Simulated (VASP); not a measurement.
# Electron bands of RhGe

RhGe, cubic, space group P2₁3 (No. 198); a = 4.842 Å. These bands were taken from an r²SCAN calculation by VASP (6 × 6 × 6 k-points). Dots are the computed points. Zero is the Fermi level.

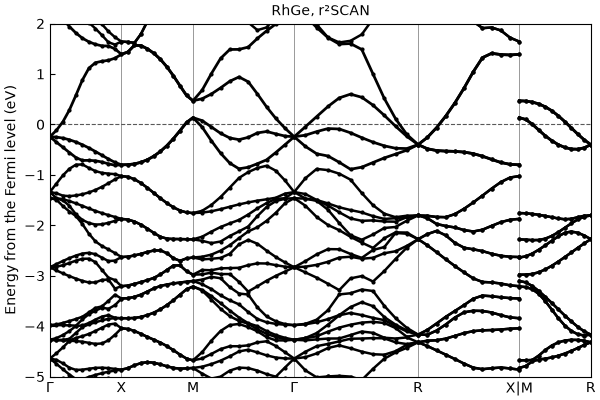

Four bands cross the Fermi level on these lines, so there is no gap. The lowest of them runs from −0.89 eV between Γ and R (about 45 % of the way from Γ) to 0.13 eV at M. Another, higher up, runs from −0.80 eV at X to 0.13 eV at M. Spin–orbit coupling isn't included.

The run (VASP, SCF and bands, r2SCAN, GeRh, 8 atoms, k-mesh 6×6×6, cutoff 410 eV) took 2.6 min on 8 MPI ranks of Intel Xeon Platinum 8259CL at 2.50GHz (Skylake/Cascade Lake), shared host.
